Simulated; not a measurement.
# Geometry relaxation of H₂

H₂, computed with RKS PBE0-D4/def2-TZVP.

Figures and captions count atoms from 1; the log counts them from 0 in places.

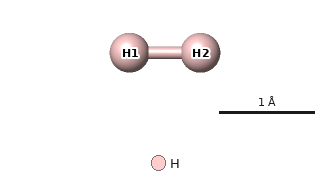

Figure 1. The input geometry (ball-and-stick view, seen on its broad side; atoms are numbered from 1 in the order of the input). Bond lengths as drawn: H–H 0.75 Å.

**The input**
```yaml
crystal:
  periodic: [false, false, false]
  atoms:
    - {symbol: H, position_ang: [2.019140, -0.754696, 2.128755]}
    - {symbol: H, position_ang: [1.577549, -1.281502, 1.837476]}
basis:
  gaussian: {orbitals: def2-TZVP}
hamiltonian: {xc: pbe0, dispersion: d4}
relax: {f_tol: 0.005, max_steps: 200}
```

Hardware: 8 threads of Intel Xeon, 31 GiB of memory available, shared host.

Launched with:
```bash
dft run in.yaml --threads 8 --pin off --events-out ev --progress --plain --max-ram 19148MiB
```

**The program's output**
```
Functional definition: PBE0
  name "PBE0"
  cite "Adamo & Barone, J. Chem. Phys. 110, 6158 (1999) doi:10.1063/1.478522"
  cite "Perdew, Burke & Ernzerhof, Phys. Rev. Lett. 77, 3865 (1996) doi:10.1103/PhysRevLett.77.3865"
  parent pbe
  parameter a = 0.25
  parameter kappa = 0.804
  parameter beta = 0.06672455060314922
  exchange = (1 - a)*pbe_x(kappa = kappa, mu = beta*pi^2/3) + a*exact_x
  correlation = pbe_c(beta = beta)
88 factors; their error is unknown
mean field evaluation 1: about -31.7044 eV, gradient 5.1e0 eV
mean field evaluation 2: about -31.7888 eV, gradient 7.4e-1 eV
mean field evaluation 4: about -31.7886 eV, gradient 6.0e-2 eV
mean field evaluation 8: about -31.7886 eV, gradient 1.7e-5 eV
mean field -31.78864886 eV, -1.1682112984 hartree, gradient 1.7e-5 eV, S^2 0.000000; 0 other end points of the search recorded, 0 dependent functions left out
the calculation of the forces begins
reference -31.78866472 eV, -1.1682118815 hartree; 1, 1 occupied and 11, 11 virtual orbitals, 88 factors
relax step   1: F+E_penalty+E_count = -31.79025555 eV  Δ(F+E_penalty+E_count) = +0.000e0 eV  max|allowed force component| = 1.160e-2 eV/Å  Δτ_max = 0.0000 Å  (15 SCF iters, accepted)
these checks for a lower state are left out or cut short: starts, cluster_reference, orbital_swaps, neighbouring_geometries, increment
88 factors; their error is unknown
mean field -31.78865275 eV, -1.1682114415 hartree, gradient 1.9e-5 eV, S^2 0.000000; 0 other end points of the search recorded, 0 dependent functions left out
the calculation of the forces begins
reference -31.78866862 eV, -1.1682120245 hartree; 1, 1 occupied and 11, 11 virtual orbitals, 88 factors
relax step   2: F+E_penalty+E_count = -31.79025930 eV  Δ(F+E_penalty+E_count) = -3.746e-6 eV  max|allowed force component| = 2.985e-4 eV/Å  Δτ_max = 0.0002 Å  (11 SCF iters, accepted)
88 factors; their error is unknown
mean field evaluation 16: about -31.7887 eV, gradient 1.9e-5 eV
mean field -31.78865275 eV, -1.1682114415 hartree, gradient 1.9e-5 eV, S^2 0.000000; 1 other end points of the search recorded, 0 dependent functions left out
the calculation of the forces begins
reference -31.78866862 eV, -1.1682120245 hartree; 1, 1 occupied and 11, 11 virtual orbitals, 88 factors
Total energy: -31.79027516 eV, -1.1682710639 hartree
Atom 0 at     2.019009    -0.754853     2.128668 Å, force    -0.000250    -0.000299    -0.000165 eV/Å
Atom 1 at     1.577680    -1.281345     1.837563 Å, force     0.000250     0.000299     0.000165 eV/Å
Dipole moment:     0.000000     0.000000     0.000000 e Å
```

**Trajectory as extended XYZ (Å, eV, eV/Å), 2 frames, from step=1 to step=2**
```
2
Properties=species:S:1:pos:R:3:forces:R:3 step=1 energy=-31.79026
H     2.0191   -0.7547    2.1288   -0.0097  -0.0116  -0.0064
H     1.5775   -1.2815    1.8375    0.0097   0.0116   0.0064
2
Properties=species:S:1:pos:R:3:forces:R:3 step=2 energy=-31.79026
H     2.0190   -0.7549    2.1287   -0.0003  -0.0003  -0.0002
H     1.5777   -1.2813    1.8376    0.0003   0.0003   0.0002
```

**Summary**

- outcome: converged
- total energy: −31.7903 eV
- mean-field energy: −31.7887 eV
- dispersion energy: −0.0016 eV
- SCF solution under orbital rotations: stable
- largest force (length of the vector) at the end: under 0.001 eV/Å
- dipole moment: 0.00 D
- peak memory: 0.57 GiB

Run time: the PBE0-D4/def2-TZVP relaxation behind this (2 atoms in its input) took 0.1 s of wall time on 8 threads of Intel Xeon 6975P-C. The machine was shared, so the time is rough. The program was a development build.
